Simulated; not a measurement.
**Charge state 0 of V_Al-H4 in AlAs (F-43m)**

Wanted: the geometry of V_Al-H4 at charge 0 in AlAs (F-43m), and the states that it brings. We take a cell of 64 host atoms with 1 Al taken out and 4 H put in.

Program: an electronic-structure code. Level of theory: plane-wave PAW DFT, LDA; relaxation and single points of a defect supercell. Results are calculated unless marked as measured.

## Step 1: Starting point

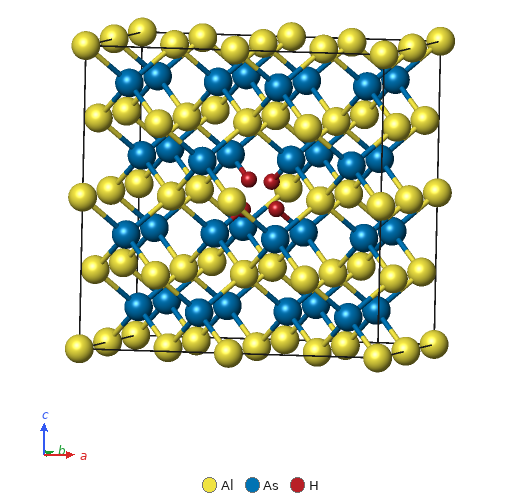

The cell as given, slightly off an axis (aluminium yellow, arsenic blue, hydrogen red). Bonds to atoms that aren't drawn are left out. Some periodic images of atoms are drawn too.

The cell holds 67 atoms: 31 Al, 32 As and 4 H. Its edges and angles: a = 11.258 Å, b = 11.258 Å, c = 11.258 Å, α = 90.0°, β = 90.0°, γ = 90.0°. It derives from AlAs (space group F-43m). Nearest the centre at fractional (0.500, 0.500, 0.500): H67 at 0.92 Å, H65 at 0.92 Å, H64 at 0.92 Å, H66 at 0.92 Å, As31 at 2.44 Å, As53 at 2.44 Å, As8 at 2.44 Å, As46 at 2.44 Å.

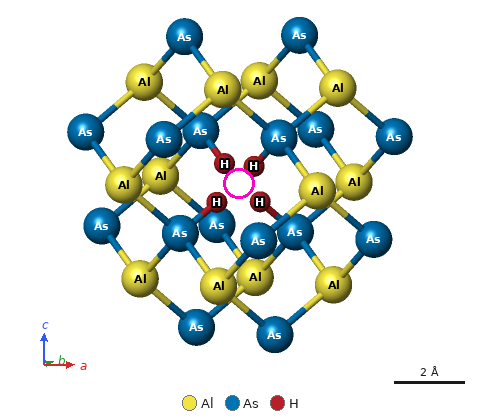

The atoms within 5 Å of the centre. A ring marks the centre wherever it is empty.

Known beforehand: the electronic dielectric constant, 9.51, and the static one, 11.54, from a response run on this crystal (DFPT, PBEsol) at that run's own cell.

The cell's shortest repeat is 11.3 Å.

The total moment is held at 1 μB.

## Step 2: Relaxation, LDA

Each atom starts 0.05 Å or so off its site in a random direction: a symmetric start keeps its symmetry, and would miss off-centre moves and Jahn–Teller distortions. Forces are taken at the zone centre alone. The electron count is odd, so at least one spin is unpaired; this run locks the moment at 1 μB.

q0_M1.relax_smeared/input.yaml reads:

```yaml
crystal:
  lattice:
    - [11.25805814, 0.0, 0.0]
    - [0.0, 0.0, -11.25805814]
    - [0.0, 11.25805814, 0.0]
  atoms:
    - { symbol: Al, position: [0.0, 0.0, 0.0] }
    - { symbol: Al, position: [0.0, 0.25, 0.25] }
    - { symbol: Al, position: [0.25, 0.0, 0.25] }
    - { symbol: Al, position: [0.25, 0.25, 0.0] }
    - { symbol: As, position: [0.125, 0.125, 0.375] }
    - { symbol: As, position: [0.125, 0.375, 0.125] }
    - { symbol: As, position: [0.375, 0.125, 0.125] }
    - { symbol: As, position: [0.375, 0.375, 0.375] }
    - { symbol: Al, position: [0.0, 0.0, 0.5] }
    - { symbol: Al, position: [0.0, 0.25, 0.75] }
    - { symbol: Al, position: [0.25, 0.0, 0.75] }
    - { symbol: Al, position: [0.25, 0.25, 0.5] }
    - { symbol: As, position: [0.125, 0.125, 0.875] }
    - { symbol: As, position: [0.125, 0.375, 0.625] }
    - { symbol: As, position: [0.375, 0.125, 0.625] }
    - { symbol: As, position: [0.375, 0.375, 0.875] }
    - { symbol: Al, position: [0.0, 0.5, 0.0] }
    - { symbol: Al, position: [0.0, 0.75, 0.25] }
    - { symbol: Al, position: [0.25, 0.5, 0.25] }
    - { symbol: Al, position: [0.25, 0.75, 0.0] }
    - { symbol: As, position: [0.125, 0.625, 0.375] }
    - { symbol: As, position: [0.125, 0.875, 0.125] }
    - { symbol: As, position: [0.375, 0.625, 0.125] }
    - { symbol: As, position: [0.375, 0.875, 0.375] }
    - { symbol: Al, position: [0.0, 0.5, 0.5] }
    - { symbol: Al, position: [0.0, 0.75, 0.75] }
    - { symbol: Al, position: [0.25, 0.5, 0.75] }
    - { symbol: Al, position: [0.25, 0.75, 0.5] }
    - { symbol: As, position: [0.125, 0.625, 0.875] }
    - { symbol: As, position: [0.125, 0.875, 0.625] }
    - { symbol: As, position: [0.375, 0.625, 0.625] }
    - { symbol: As, position: [0.375, 0.875, 0.875] }
    - { symbol: Al, position: [0.5, 0.0, 0.0] }
    - { symbol: Al, position: [0.5, 0.25, 0.25] }
    - { symbol: Al, position: [0.75, 0.0, 0.25] }
    - { symbol: Al, position: [0.75, 0.25, 0.0] }
    - { symbol: As, position: [0.625, 0.125, 0.375] }
    - { symbol: As, position: [0.625, 0.375, 0.125] }
    - { symbol: As, position: [0.875, 0.125, 0.125] }
    - { symbol: As, position: [0.875, 0.375, 0.375] }
    - { symbol: Al, position: [0.5, 0.0, 0.5] }
    - { symbol: Al, position: [0.5, 0.25, 0.75] }
    - { symbol: Al, position: [0.75, 0.0, 0.75] }
    - { symbol: Al, position: [0.75, 0.25, 0.5] }
    - { symbol: As, position: [0.625, 0.125, 0.875] }
    - { symbol: As, position: [0.625, 0.375, 0.625] }
    - { symbol: As, position: [0.875, 0.125, 0.625] }
    - { symbol: As, position: [0.875, 0.375, 0.875] }
    - { symbol: Al, position: [0.5, 0.5, 0.0] }
    - { symbol: Al, position: [0.5, 0.75, 0.25] }
    - { symbol: Al, position: [0.75, 0.5, 0.25] }
    - { symbol: Al, position: [0.75, 0.75, 0.0] }
    - { symbol: As, position: [0.625, 0.625, 0.375] }
    - { symbol: As, position: [0.625, 0.875, 0.125] }
    - { symbol: As, position: [0.875, 0.625, 0.125] }
    - { symbol: As, position: [0.875, 0.875, 0.375] }
    - { symbol: Al, position: [0.5, 0.75, 0.75] }
    - { symbol: Al, position: [0.75, 0.5, 0.75] }
    - { symbol: Al, position: [0.75, 0.75, 0.5] }
    - { symbol: As, position: [0.625, 0.625, 0.875] }
    - { symbol: As, position: [0.625, 0.875, 0.625] }
    - { symbol: As, position: [0.875, 0.625, 0.625] }
    - { symbol: As, position: [0.875, 0.875, 0.875] }
    - { symbol: H, position: [0.45284, 0.45284, 0.45284] }
    - { symbol: H, position: [0.45284, 0.54716, 0.54716] }
    - { symbol: H, position: [0.54716, 0.45284, 0.54716] }
    - { symbol: H, position: [0.54716, 0.54716, 0.45284] }
  host:
    repeats: [2, 2, 2]
    atoms:
      - { symbol: Al, position: [0.0, 0.0, 0.0] }
      - { symbol: Al, position: [0.0, 0.5, 0.5] }
      # ... 6 more atoms of the perfect host
basis:
  ecutwfc: 420
  xc_grid: 2
hamiltonian:
  xc: lda
kpoints:
  mp_grid: { grid: [1, 1, 1] }
magnetization:
  spin_polarized: true
  initial_magnetization: 1
  spin_locking: { lock_magnetization: hard }
scf:
  occupations: { method: fermi_dirac, width: 0.01 }
  max_iter: 80
output:
  forces: true
  charged_corrections:
    epsilon: 9.51
    static_epsilon: 11.54
    defect_position: [0.5, 0.5, 0.5]
relax:
  f_tol: 0.01
  max_steps: 80
  random_displacement: { amplitude: 0.05, seed: 497 }
checkpoint:
  write: "../q0_M1.relax_smeared.run"
  compress: false
  write_wavefunctions: true
  write_every: 100000
```

Started as:

```sh
dft run input.yaml --threads 4 --pin off --max-ram 14131MiB --backend cpu --events-out ev --progress --plain --runs-dir out
```

Numbers of over 12 decimals in the logs are rounded to 6 here.

What it wrote:

```text
[... repeated set-up lines and file paths are left out, and long positions are rounded to six places ...]
Engine: dft, aarch64-unknown-linux-gnu
Pseudopotentials: kind: paw
Pseudopotential: Al, paw, valence charge 3, recommended cutoff 420 eV (normal), Al.paw
Pseudopotential: As, paw, valence charge 15, recommended cutoff 420 eV (normal), As.paw
Pseudopotential: H, paw, valence charge 1, recommended cutoff 420 eV (normal), H.paw
Functional definition: SPW92
  exchange = slater_x
  correlation = pw_c
Crystal: 67 atoms, lattice volume = 1426.890 Å³
Basis set: ecut = 420 eV, 27825 PW (Γ), exchange–correlation on 160×160×160 points (8 copies of the dense FFT grid, shifted against one another)
Bands: 356, of which v1, the nominal top of the filled ones, is band 289 counted from 1 (288 counted from 0)
Symmetry: 1 space group operations
k-points: 1
Non-local potential: Al, projectors of the file, l = 0: 2, l = 1: 2, l = 2: 1
Non-local potential: As, projectors of the file, l = 0: 2, l = 1: 2, l = 2: 3, l = 3: 1
Non-local potential: H, projectors of the file, l = 0: 2, l = 1: 1
PAW form: soft (Blöchl's): semilocal exchange-correlation on the pseudo side does not see the compensation charge
PAW frozen core: Al, regenerated for the run's functional, and the local potential with it (the file was generated under x = pbe(κ = 0.804, μ = 0.219515), c = pbe(β = 0.066725))
PAW frozen core: As, regenerated for the run's functional, and the local potential with it (the file was generated under x = pbe(κ = 0.804, μ = 0.219515), c = pbe(β = 0.066725))
PAW one-centre angular grid: Al, 110 points (default); XC on 64 Gauss nodes
PAW one-centre angular grid: As, 590 points (default); XC on 64 Gauss nodes
PAW one-centre angular grid: H, 110 points (default); XC on 64 Gauss nodes
Initial density: superposition of atomic densities (chi_scale 0.1, normalization cell)
Starting moments: Σ|m| = 1 μB on 67 of 67 sites
Initial wavefunctions: pseudopotential atomic-orbital guess
Functional: x = slater, c = lda
SCF iter   1: F=—  HF=-168753.454461 eV  |F-HF|=—  |Δ(HF+E_count)|=         —  Δρ=2.14e-2 (↑2.13e-2 ↓2.14e-2)  dr2=3.54e1  dr2_m=2.60e-2  M=1.000 μB ∫|m|=1.021 μB  β_m=0.30  ethr=3.10e-3  ⟨swp⟩=5.0  Hψ=2506  notcnv=0  defer=92
preconditioner: auto → Resta (q_TF=auto, 2.346 Å⁻¹)  ε∞=4.1  [insulator: Δε(μ)=0.586 eV  Ē_g=9.009 eV  σ=0.010 eV  W_gap=1.00  n_scr=304 (ndim 8)  ℏωp=15.8 eV  f_vac=0.000  D(μ)=0.00/eV (n_scr^D=0)  ε∞_Penn≈4.1]
spin=Collinear: Resta preconditioning applied to the charge; magnetization (m = ρ↑ − ρ↓) channel mixes plain (no charge-response kernel on spin).
SCF iter   2: F=—  HF=-168747.155648 eV  |F-HF|=—  |Δ(HF+E_count)|=    6.30e0  Δρ=1.55e-2 (↑1.55e-2 ↓1.55e-2)  dr2=1.78e1  dr2_m=1.30e-2  M=1.000 μB ∫|m|=1.025 μB  β_m=0.65  ethr=3.10e-3  ⟨swp⟩=2.0  Hψ=828  notcnv=0  defer=127
SCF iter   3: F=—  HF=-168741.259415 eV  |F-HF|=—  |Δ(HF+E_count)|=    5.90e0  Δρ=2.36e-3 (↑2.33e-3 ↓2.36e-3)  dr2=3.47e-1  dr2_m=4.27e-5  M=1.000 μB ∫|m|=1.054 μB  β_m=0.60  ethr=3.09e-3  ⟨swp⟩=2.0  Hψ=848  notcnv=0  defer=127
SCF iter   4: F=—  HF=-168741.072855 eV  |F-HF|=—  |Δ(HF+E_count)|=   1.87e-1  Δρ=1.19e-3 (↑1.19e-3 ↓1.18e-3)  dr2=7.45e-2  dr2_m=1.62e-5  M=1.000 μB ∫|m|=1.057 μB  β_m=0.76  ethr=6.01e-5  ⟨swp⟩=3.0  Hψ=1424  notcnv=0  defer=121
SCF iter   5: F=—  HF=-168741.077873 eV  |F-HF|=—  |Δ(HF+E_count)|=   5.02e-3  Δρ=2.12e-4 (↑2.12e-4 ↓2.11e-4)  dr2=3.56e-3  dr2_m=9.14e-7  M=1.000 μB ∫|m|=1.058 μB  β_m=0.88  ethr=1.29e-5  ⟨swp⟩=2.0  Hψ=768  notcnv=0  defer=121
SCF iter   6: F=—  HF=-168741.079260 eV  |F-HF|=—  |Δ(HF+E_count)|=   1.39e-3  Δρ=5.21e-5 (↑5.21e-5 ↓5.17e-5)  dr2=2.22e-4  dr2_m=5.31e-8  M=1.000 μB ∫|m|=1.058 μB  β_m=0.94  ethr=6.17e-7  ⟨swp⟩=2.0  Hψ=848  notcnv=0  defer=121
SCF iter   7: F=—  HF=-168741.078774 eV  |F-HF|=—  |Δ(HF+E_count)|=   4.86e-4  Δρ=1.45e-5 (↑1.45e-5 ↓1.41e-5)  dr2=4.99e-5  dr2_m=2.25e-8  M=1.000 μB ∫|m|=1.058 μB  β_m=0.81  ethr=3.84e-8  ⟨swp⟩=2.0  Hψ=1225  notcnv=0  defer=121
SCF iter   8: F=-168741.078759 eV  HF=-168741.078760 eV  |F-HF|=8.73e-7  |Δ(HF+E_count)|=   1.41e-5  Δρ=3.91e-6 (↑3.89e-6 ↓3.91e-6)  dr2=1.00e-6  dr2_m=1.12e-9  M=1.000 μB ∫|m|=1.058 μB  ethr=4.33e-10  ⟨swp⟩=3.0  Hψ=2469  notcnv=0
SCF 1 converged in 8 iterations: F = -168741.078759 eV  dr2 = 1.00e-6
  greatest PAW one-centre occupation: 0.999 electrons in one spin orbital (limit 2), on the As atom at site 30 (counted from 0), in its partial waves of l = 2
relax step   1: F+E_penalty+E_count = -168741.07875917 eV  Δ(F+E_penalty+E_count) = +0.000e0 eV  max|allowed force component| = 1.421e0 eV/Å  Δτ_max = 0.0000 Å  (8 SCF iters, dr2 threshold 2.50e-6 eV, accepted)
[... the SCF cycles and remarks between the steps are left out from here to the last step ...]
relax step   2: F+E_penalty+E_count = -168742.18895413 eV  Δ(F+E_penalty+E_count) = -1.110e0 eV  max|allowed force component| = 3.392e-1 eV/Å  Δτ_max = 0.1948 Å  (8 SCF iters, dr2 threshold 1.00e-4 eV, accepted)
relax step   3: F+E_penalty+E_count = -168742.44319120 eV  Δ(F+E_penalty+E_count) = -2.542e-1 eV  max|allowed force component| = 1.929e-1 eV/Å  Δτ_max = 0.1275 Å  (7 SCF iters, dr2 threshold 7.19e-6 eV, accepted)
relax step   4: F+E_penalty+E_count = -168742.45418505 eV  Δ(F+E_penalty+E_count) = -1.099e-2 eV  max|allowed force component| = 1.018e-1 eV/Å  Δτ_max = 0.0638 Å  (9 SCF iters, dr2 threshold 2.33e-6 eV, accepted)
relax step   5: F+E_penalty+E_count = -168742.46217506 eV  Δ(F+E_penalty+E_count) = -7.990e-3 eV  max|allowed force component| = 1.264e-1 eV/Å  Δτ_max = 0.0308 Å  (6 SCF iters, dr2 threshold 2.88e-6 eV, accepted)
relax step   6: F+E_penalty+E_count = -168742.46863925 eV  Δ(F+E_penalty+E_count) = -6.464e-3 eV  max|allowed force component| = 2.231e-2 eV/Å  Δτ_max = 0.0219 Å  (5 SCF iters, dr2 threshold 4.45e-6 eV, accepted)
relax step   7: F+E_penalty+E_count = -168742.46713314 eV  Δ(F+E_penalty+E_count) = +1.506e-3 eV  max|allowed force component| = 4.119e-2 eV/Å  Δτ_max = 0.0131 Å  (6 SCF iters, rejected (line search))
relax step   8: F+E_penalty+E_count = -168742.46960121 eV  Δ(F+E_penalty+E_count) = -9.620e-4 eV  max|allowed force component| = 1.250e-2 eV/Å  Δτ_max = 0.0064 Å  (5 SCF iters, accepted)
SCF iter   1: F=—  HF=-168742.470396 eV  |F-HF|=—  |Δ(HF+E_count)|=         —  Δρ=8.02e-5 (↑7.86e-5 ↓8.02e-5)  dr2=3.10e-4  dr2_m=6.92e-7  M=1.000 μB ∫|m|=1.064 μB  β_m=0.30  ethr=2.88e-7  ⟨swp⟩=5.0  Hψ=1763  notcnv=0  defer=121
SCF iter   2: F=—  HF=-168742.470363 eV  |F-HF|=—  |Δ(HF+E_count)|=   3.27e-5  Δρ=5.78e-5 (↑5.66e-5 ↓5.78e-5)  dr2=1.59e-4  dr2_m=3.88e-7  M=1.000 μB ∫|m|=1.064 μB  β_m=0.65  ethr=5.37e-8  ⟨swp⟩=1.0  Hψ=820  notcnv=0  defer=121
SCF iter   3: F=—  HF=-168742.470310 eV  |F-HF|=—  |Δ(HF+E_count)|=   5.32e-5  Δρ=4.71e-6 (↑4.71e-6 ↓4.67e-6)  dr2=1.90e-6  dr2_m=5.55e-9  M=1.000 μB ∫|m|=1.064 μB  β_m=0.71  ethr=2.76e-8  ⟨swp⟩=2.0  Hψ=1164  notcnv=0  defer=121
SCF iter   4: F=—  HF=-168742.469775 eV  |F-HF|=—  |Δ(HF+E_count)|=   5.35e-4  Δρ=1.75e-6 (↑1.75e-6 ↓1.73e-6)  dr2=2.69e-7  dr2_m=3.09e-10  M=1.000 μB ∫|m|=1.064 μB  β_m=0.70  ethr=3.29e-10  ⟨swp⟩=2.0  Hψ=1170  notcnv=0  defer=121
SCF iter   5: F=-168742.469775 eV  HF=-168742.469775 eV  |F-HF|=1.76e-8  |Δ(HF+E_count)|=   8.21e-8  Δρ=6.88e-7 (↑6.79e-7 ↓6.88e-7)  dr2=4.71e-8  dr2_m=3.31e-11  M=1.000 μB ∫|m|=1.064 μB  ethr=1.73e-11  ⟨swp⟩=4.0  Hψ=1948  notcnv=0
SCF 9 converged in 5 iterations: F = -168742.469775 eV  dr2 = 4.71e-8
relax step   9: F+E_penalty+E_count = -168742.46977478 eV  Δ(F+E_penalty+E_count) = -1.736e-4 eV  max|allowed force component| = 5.891e-3 eV/Å  Δτ_max = 0.0063 Å  (5 SCF iters, accepted)
NSCF: frozen V_eff on 1 k-points
the band table was solved once a step of the walk had ended and its energy, with any forces and stress, was formed, with the checks that follow a solve (2873 applications of the Hamiltonian). They found nothing against the state; [...]
SCF converged after 5 iterations
Magnetization: 1.0000 μB (289.0000 up, 288.0000 down)
Absolute magnetization: 1.0629 μB (∫|ρ↑−ρ↓|, with the PAW one-centre terms)
Spin contamination: 0.0005 ħ² per cell (⟨S²⟩ above its minimum at these occupations)
Per-site moments (μB) at R_I (Å): [(0.00397531, 1.003274), (0.00421177, 1.000715), (0.00420723, 1.000682), [... 64 left out ...]
Free energy (F): -168742.469775 eV
Harris-Foulkes:  -168742.469775 eV  (|F-HF|=1.76e-8)
Internal energy: -168742.466999 eV  (E = F + TS)
E sigma→0 (E₀):  -168742.468387 eV
Entropy (-TS):   -0.002775 eV (-0.041 meV/atom)
Fermi energy:    7.563452 (↑ 7.565212, ↓ 6.908303) eV
--- Per-component energies (eV) ---
  E_band       = -8659.150872
  E_kinetic    = 4138.176974
  E_local      = -67823.587177  (includes V_loc(G=0)·N_el)
  E_nonlocal   = -20935.825286
  E_hartree    = 36189.208538
  E_xc         = -3794.908852
  E_vxc        = -3520.064823  (∫ρ·V_xc dr)
  E_paw        = -69882.072681  (= ΣΔE_a)
  E_vpaw       = 7103.739778  (= ΣTr[D̂ρ^β])
  E_aug_tail   = -0.004280  (compensation charges beyond the density's cutoff)
  E_ewald      = -46701.588810
  E_core_change = 68.134574  (= ΣΔE_core)
  E_smearing   = -0.002775  (= −TS)
  E_closure    = -0.000000  (closes the sum)
  Σ components = -168742.469775   (vs F -168742.469775, Δ=0.00e0)
--- Forces (eV/Å), atoms counted from 1 ---
  atom   1  Al    -0.00325060    -0.00341957     0.00243898
  atom   2  Al    -0.00434721     0.00040863    -0.00196527
  [... 5 atoms left out ...]
  atom   8  As    -0.00011820    -0.00034424    -0.00131648
  [... 19 atoms left out ...]
  atom  28  Al    -0.00125318     0.00329699     0.00181235
  [... 2 atoms left out ...]
  atom  31  As     0.00242009    -0.00270236     0.00107497
  [... 10 atoms left out ...]
  atom  42  Al     0.00019628    -0.00230550     0.00075467
  [... 3 atoms left out ...]
  atom  46  As    -0.00030645    -0.00255455    -0.00324910
  [... 6 atoms left out ...]
  atom  53  As    -0.00132009     0.00174555     0.00047712
  [... 10 atoms left out ...]
  atom  64  H      0.00214029     0.00242578    -0.00154727
  atom  65  H      0.00085310    -0.00075154     0.00145134
  atom  66  H     -0.00169628    -0.00099552    -0.00094317
  atom  67  H     -0.00065431     0.00146452     0.00086403
  max |Σ_I F_I| component: 4.55e-6 eV/Å
--- Band table (eV) ---
  k-point 0 ↑: bands = ["-28.7130", "-28.7127", "-28.7125", "-28.6648", [... 348 left out ...] "11.9008", "11.9049", "11.9141", "11.9143"]
  k-point 0 ↓: bands = ["-28.7128", "-28.7125", "-28.7124", "-28.6637", [... 348 left out ...] "11.9159", "11.9320", "11.9322", "11.9387"]
--- Relaxed structure (9 steps of the walk, 8 accepted, 0 SCFs on fresh bases) ---
  F+E_penalty+E_count = -168742.46977478 eV   max|allowed force component| = 5.891e-3 eV/Å
  atoms:
    - { symbol: Al, position: [3.595813100849626e-5, 0.000945, 0.000493] }
    - { symbol: Al, position: [-0.000121, 0.248990, 0.248548] }
    [... 5 atoms left out ...]
    - { symbol: As, position: [0.359994, 0.360944, 0.360413] }
    [... 19 atoms left out ...]
    - { symbol: Al, position: [0.244890, 0.754532, 0.497699] }
    [... 2 atoms left out ...]
    - { symbol: As, position: [0.362140, 0.638309, 0.637848] }
    [... 10 atoms left out ...]
    - { symbol: Al, position: [0.497289, 0.245775, 0.754064] }
    [... 3 atoms left out ...]
    - { symbol: As, position: [0.637376, 0.363054, 0.637831] }
    [... 6 atoms left out ...]
    - { symbol: As, position: [0.637350, 0.638263, 0.362630] }
    [... 10 atoms left out ...]
    - { symbol: H, position: [0.437597, 0.438635, 0.438174] }
    - { symbol: H, position: [0.440182, 0.560927, 0.560438] }
    - { symbol: H, position: [0.559977, 0.441036, 0.560383] }
    - { symbol: H, position: [0.559864, 0.560804, 0.440518] }
```

The job ended after 2.5 min (4 threads of Arm Neoverse V2, shared host; peak memory 2.8 GiB).

The steps of the relaxation:

```csv
step,energy less that of the first step (eV),largest force component (eV/Å)
1,0.0000,1.4209
2,-1.1102,0.3392
3,-1.3644,0.1929
4,-1.3754,0.1018
5,-1.3834,0.1264
6,-1.3899,0.0223
7,-1.3884,0.0412
8,-1.3908,0.0125
9,-1.3910,0.0059
```

Relaxation step 7 was tried and not accepted.

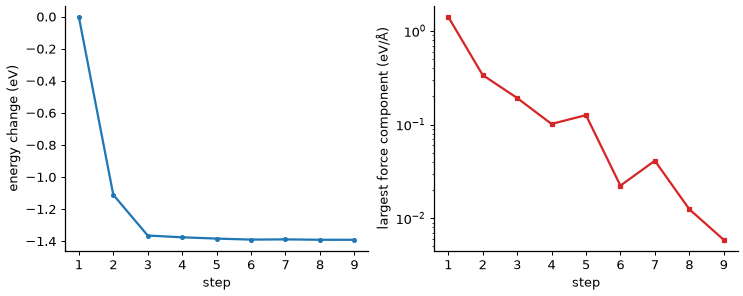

Energy and largest force along the relaxation.

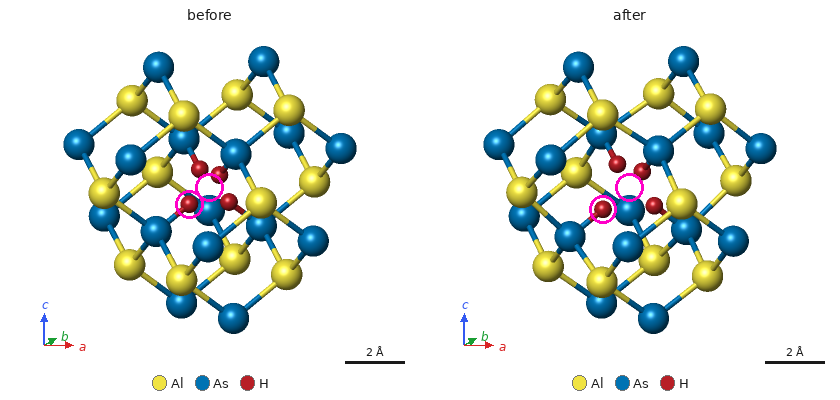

Before and after: the atoms that start within 5 Å of the centre. H64, which moves most, is ringed if it is among them. A ring with no atom in it marks the empty centre.

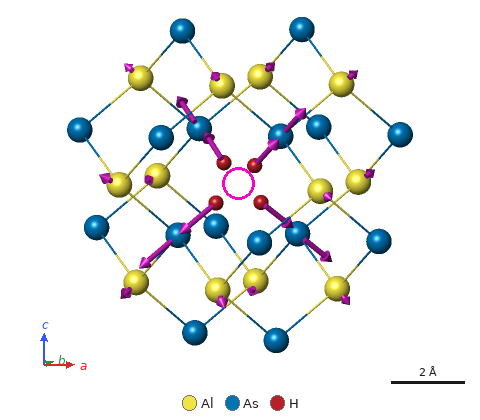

Displacements in the relaxation from the typed sites near the centre, exaggerated, the mean shift taken out; the longest in the cell stands for 0.28 Å. A ring marks the centre wherever it is empty.

The atoms that moved most (Å, from the sites as typed, ahead of the random displacement, the mean shift of all atoms taken out):

```csv
atom,dx,dy,dz,length
H64,-0.165,-0.164,0.164,0.284
As8,-0.162,-0.163,0.162,0.281
H65,-0.136,0.151,-0.151,0.253
H66,0.151,0.150,0.137,0.253
H67,0.150,-0.137,-0.150,0.252
As31,-0.138,0.146,-0.146,0.248
As46,0.146,0.146,0.138,0.248
As53,0.146,-0.138,-0.145,0.248
```

The largest force component ends at 0.0059 eV/Å, within the tolerance of 0.01 eV/Å. The energy fell by 1.39 eV, counted from the randomly displaced start.

Neighbours of the ideal centre at the end:

```csv
atom,distance (Å)
H66,1.166
H67,1.171
H65,1.178
H64,1.206
As46,2.679
As53,2.684
As31,2.691
As8,2.721
```

Neighbours of the added atoms: H64: As8 1.51, H67 1.95, H65 1.95 Å; H65: As31 1.51, H67 1.91, H66 1.91 Å; H66: As46 1.51, H67 1.91, H65 1.91 Å; H67: As53 1.51, H65 1.91, H66 1.91 Å.

[end of part 1 of 2]

[Logs are printed without paths, hosts, clocks, repeated set-up lines and the standing remarks that a program may print on its own settings, such as how far it seeks lower states.]

[Hosts, paths, dates, database ids (printed as entryN), source tags and the programs' standing remarks are cut or masked in the printed files.]

[A defect's name tells the site on which it was built; relaxed atoms can leave that site.]

[For some hosts the program warned that the k-mesh of the response run may be too coarse for force constants and the static dielectric constant; such warnings are not shown here.]
